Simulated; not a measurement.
## Be₃N₂: one change and its effect

System: Be₃N₂ (P-3m1, 5 atoms in the cell).
Method of run A: DFT LDA, scalar-relativistic, plane waves, PAW, no spin polarisation.

The structure derives from a Materials Project entry. Text and figures count atoms from 1; the logs count them from 0 in places.

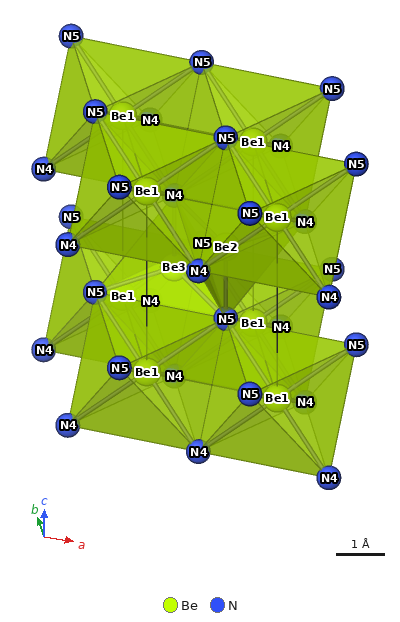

The input geometry (polyhedral view of the cell of the calculation, seen at an oblique angle; polyhedra are completed across the faces of the cell; atoms are numbered from 1 in the order of the input).

Input file, run A:
```yaml
crystal:
  lattice:
    - [2.9023110455, 0.0, 0.0]
    - [-1.4511555227, 2.513475095, 0.0]
    - [0.0, 0.0, 4.52701134]
  atoms:
    - { symbol: Be, position: [0.0, 0.0, 0.0] }
    - { symbol: Be, position: [0.6666666667, 0.3333333333, 0.649633] }
    - { symbol: Be, position: [0.3333333333, 0.6666666667, 0.350367] }
    - { symbol: "N", position: [0.3333333333, 0.6666666667, 0.747058] }
    - { symbol: "N", position: [0.6666666667, 0.3333333333, 0.252942] }
basis:
  ecutwfc: 420
kpoints:
  mp_grid: { grid: [9, 9, 6] }
hamiltonian:
  xc: lda
scf:
  occupations: { method: gaussian, width: 0.05 }
output:
  forces: true
  stress: true
  eigenvalues: true
```

Hardware: 1 thread of an Arm (aarch64) CPU, shared host.

Output, shortened to warnings, some set-up lines, iterations and results (run A):
```
Basis set: ecut = 420 eV, 627 PW (Γ)
Symmetry: 12 space group operations
k-points: 62 of 486
Initial density: superposition of atomic densities (neutral atoms: chi_scale 0, normalization atom), corrected by the library's trained network
[...]
SCF iter   1: F=—  HF=-1017.361562 eV  |F-HF|=—  |Δ(HF+E_count)|=         —  Δρ=7.16e-3  dr2=2.00e-2  ethr=1.77e-3  ⟨swp⟩=5.5  Hψ=4956  notcnv=0
SCF iter   2: F=—  HF=-1017.355075 eV  |F-HF|=—  |Δ(HF+E_count)|=   6.49e-3  Δρ=2.51e-3  dr2=1.31e-3  ethr=1.25e-4  ⟨swp⟩=2.9  Hψ=1740  notcnv=0  defer=57
SCF iter   3: F=—  HF=-1017.354557 eV  |F-HF|=—  |Δ(HF+E_count)|=   5.18e-4  Δρ=1.11e-3  dr2=1.84e-4  ethr=8.19e-6  ⟨swp⟩=2.5  Hψ=1087  notcnv=0
SCF iter   4: F=—  HF=-1017.354459 eV  |F-HF|=—  |Δ(HF+E_count)|=   9.83e-5  Δρ=1.43e-4  dr2=3.75e-6  ethr=1.15e-6  ⟨swp⟩=2.1  Hψ=1112  notcnv=0
SCF iter   5: F=—  HF=-1017.354455 eV  |F-HF|=—  |Δ(HF+E_count)|=   4.04e-6  Δρ=1.26e-5  dr2=1.60e-8  ethr=2.34e-8  ⟨swp⟩=2.5  Hψ=1266  notcnv=0
SCF iter   6: F=-1017.354455 eV  HF=-1017.354455 eV  |F-HF|=3.92e-11  |Δ(HF+E_count)|=   1.08e-8  Δρ=9.11e-7  dr2=9.44e-11  ethr=9.98e-11  ⟨swp⟩=2.0  Hψ=2257  notcnv=0
SCF 1 converged in 6 iterations: F = -1017.354455 eV  dr2 = 9.44e-11
SCF converged after 6 iterations
Free energy (F): -1017.354455 eV
Harris-Foulkes:  -1017.354455 eV  (|F-HF|=3.92e-11)
Internal energy: -1017.354455 eV  (E = F + TS)
E sigma→0 (E₀):  -1017.354455 eV
Fermi energy:    10.978433 eV
--- Per-component energies (eV) ---
  E_band       = 35.330119
  E_kinetic    = 328.807760
  E_local      = -377.678606  (includes V_loc(G=0)·N_el)
  E_nonlocal   = 106.550138
  E_hartree    = 119.963234
  E_xc         = -179.892465
  E_vxc        = -217.340667  (∫ρ·V_xc dr)
  E_paw        = -401.655666  (= ΣΔE_a)
  E_vpaw       = -44.935219  (= ΣTr[D̂ρ^β])
  E_aug_tail   = 0.000198  (compensation charges beyond the density's cutoff)
  E_ewald      = -613.699997
  E_core_change = 0.250949  (= ΣΔE_core)
  E_smearing   = -0.000000  (= −TS)
  E_closure    = -0.000000  (closes the sum)
  Σ components = -1017.354455   (vs F -1017.354455, Δ=0.00e0)
--- Forces (eV/Å), atoms counted from 1 ---
  atom   1  Be     0.00000000     0.00000000    -0.00000000
  atom   2  Be     0.00000000    -0.00000000    -0.10397104
  atom   3  Be    -0.00000000     0.00000000     0.10397104
  atom   4  N      0.00000000    -0.00000000    -0.24535907
  atom   5  N     -0.00000000     0.00000000     0.24535907
  max |Σ_I F_I| component: 1.85e-16 eV/Å
--- Stress (GPa, compression-positive) ---
      -24.940237       0.000000       0.000000
       -0.000000     -24.940237       0.000000
        0.000000       0.000000      -0.971707
  P = ⅓ Tr σ = -16.9507 GPa (-169.507 kbar)
```

The input of run B differs as follows (lines with − go, lines with + come):
```diff
-    - [0.0, 0.0, 4.52701134]
+    - [0.0, 0.0, 4.80703266]
```

Predict how the results change.

With the same functional and potentials, run B lies 31.8 meV per atom higher. The gap on the mesh goes from 4.14 to 4.00 eV. The pressure goes from −16.95 to −25.73 GPa. The largest force goes from 0.245 to 0.385 eV/Å. The volume per atom goes from 6.60 to 7.01 Å³. The number of SCF iterations is the same. The plane waves at Γ go from 627 to 701.

Output, shortened to warnings, some set-up lines, iterations and results (run B):
```
Basis set: ecut = 420 eV, 701 PW (Γ)
Symmetry: 12 space group operations
k-points: 62 of 486
Initial density: superposition of atomic densities (neutral atoms: chi_scale 0, normalization atom), corrected by the library's trained network
[...]
SCF iter   1: F=—  HF=-1017.202373 eV  |F-HF|=—  |Δ(HF+E_count)|=         —  Δρ=7.19e-3  dr2=2.02e-2  ethr=1.77e-3  ⟨swp⟩=5.5  Hψ=4947  notcnv=0
SCF iter   2: F=—  HF=-1017.196197 eV  |F-HF|=—  |Δ(HF+E_count)|=   6.18e-3  Δρ=2.43e-3  dr2=1.44e-3  ethr=1.26e-4  ⟨swp⟩=2.4  Hψ=1604  notcnv=0  defer=42
SCF iter   3: F=—  HF=-1017.195669 eV  |F-HF|=—  |Δ(HF+E_count)|=   5.28e-4  Δρ=1.03e-3  dr2=2.05e-4  ethr=8.98e-6  ⟨swp⟩=2.1  Hψ=1031  notcnv=0
SCF iter   4: F=—  HF=-1017.195574 eV  |F-HF|=—  |Δ(HF+E_count)|=   9.51e-5  Δρ=2.08e-4  dr2=7.08e-6  ethr=1.28e-6  ⟨swp⟩=2.7  Hψ=1149  notcnv=0
SCF iter   5: F=—  HF=-1017.195572 eV  |F-HF|=—  |Δ(HF+E_count)|=   1.99e-6  Δρ=1.40e-5  dr2=2.35e-8  ethr=4.42e-8  ⟨swp⟩=2.1  Hψ=1235  notcnv=0
SCF iter   6: F=-1017.195572 eV  HF=-1017.195572 eV  |F-HF|=1.45e-10  |Δ(HF+E_count)|=   1.14e-8  Δρ=1.08e-6  dr2=2.14e-10  ethr=1.47e-10  ⟨swp⟩=1.1  Hψ=2239  notcnv=0
SCF 1 converged in 6 iterations: F = -1017.195572 eV  dr2 = 2.14e-10
SCF converged after 6 iterations
Free energy (F): -1017.195572 eV
Harris-Foulkes:  -1017.195572 eV  (|F-HF|=1.45e-10)
Internal energy: -1017.195572 eV  (E = F + TS)
E sigma→0 (E₀):  -1017.195572 eV
Fermi energy:    9.890137 eV
--- Per-component energies (eV) ---
  E_band       = 27.133916
  E_kinetic    = 323.631817
  E_local      = -390.728545  (includes V_loc(G=0)·N_el)
  E_nonlocal   = 105.880733
  E_hartree    = 124.044559
  E_xc         = -178.339998
  E_vxc        = -215.369904  (∫ρ·V_xc dr)
  E_paw        = -401.123058  (= ΣΔE_a)
  E_vpaw       = -44.369271  (= ΣTr[D̂ρ^β])
  E_aug_tail   = 0.000198  (compensation charges beyond the density's cutoff)
  E_ewald      = -600.812227
  E_core_change = 0.250949  (= ΣΔE_core)
  E_smearing   = -0.000000  (= −TS)
  E_closure    = 0.000000  (closes the sum)
  Σ components = -1017.195572   (vs F -1017.195572, Δ=0.00e0)
--- Forces (eV/Å), atoms counted from 1 ---
  atom   1  Be    -0.00000000    -0.00000000    -0.00000000
  atom   2  Be     0.00000000     0.00000000     0.11986246
  atom   3  Be    -0.00000000    -0.00000000    -0.11986246
  atom   4  N      0.00000000     0.00000000    -0.38524452
  atom   5  N     -0.00000000    -0.00000000     0.38524452
  max |Σ_I F_I| component: 1.67e-16 eV/Å
--- Stress (GPa, compression-positive) ---
      -27.306650      -0.000000      -0.000000
       -0.000000     -27.306650      -0.000000
       -0.000000      -0.000000     -22.569647
  P = ⅓ Tr σ = -25.7276 GPa (-257.276 kbar)
```

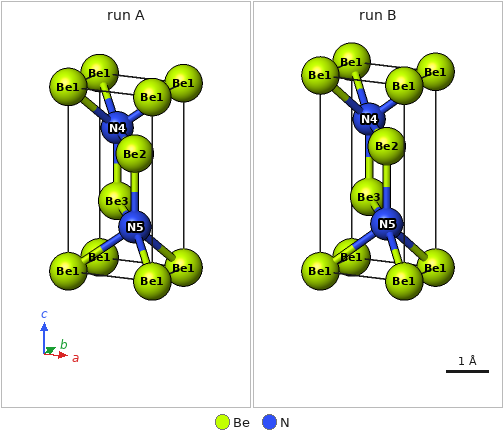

The two input geometries at one scale (ball-and-stick view of the cell of the calculation, seen slightly off an axis). The atoms keep their places relative to the cell (all moves are under 0.005 Å). The drawn cell changes as follows: a = b stay at 2.902 Å, c 4.527 → 4.807 Å (+6.2 %); the volume changes by +6.2 %. Among the contacts that change: Be2–N5 1.796 → 1.907 Å, Be1–N4 2.030 → 2.070 Å, Be2–N4 1.733 → 1.740 Å.

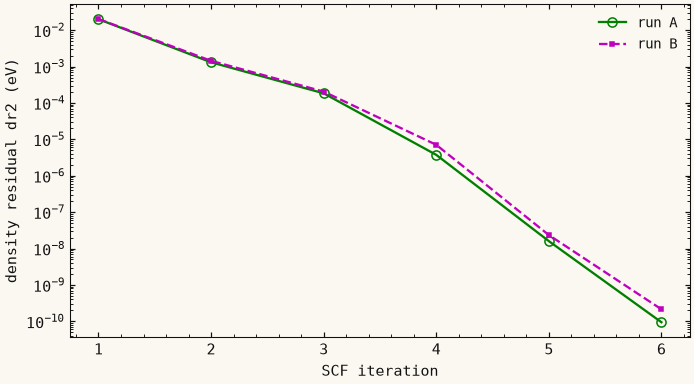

Convergence of the two runs: density residual dr2 against the SCF iteration. Run A takes 6 iterations in all, and run B takes 6.

The two runs side by side:

| quantity | run A | run B |
| --- | --- | --- |
| outcome | converged | converged |
| free energy per atom (eV) | −203.4709 | −203.4391 |
| gap on the mesh (eV) | 4.14 | 4.00 |
| pressure (GPa) | −16.95 | −25.73 |
| volume per atom (Å³) | 6.60 | 7.01 |
| largest force (eV/Å) | 0.245 | 0.385 |
| SCF iterations | 6 | 6 |
| irreducible k-points | 62 | 62 |
| plane waves at Γ | 627 | 701 |
| wall time (shared host) | 1.8 s | 1.9 s |

For run B: The cell is under a tension of 26 GPa at this level, so it is not at its equilibrium volume.
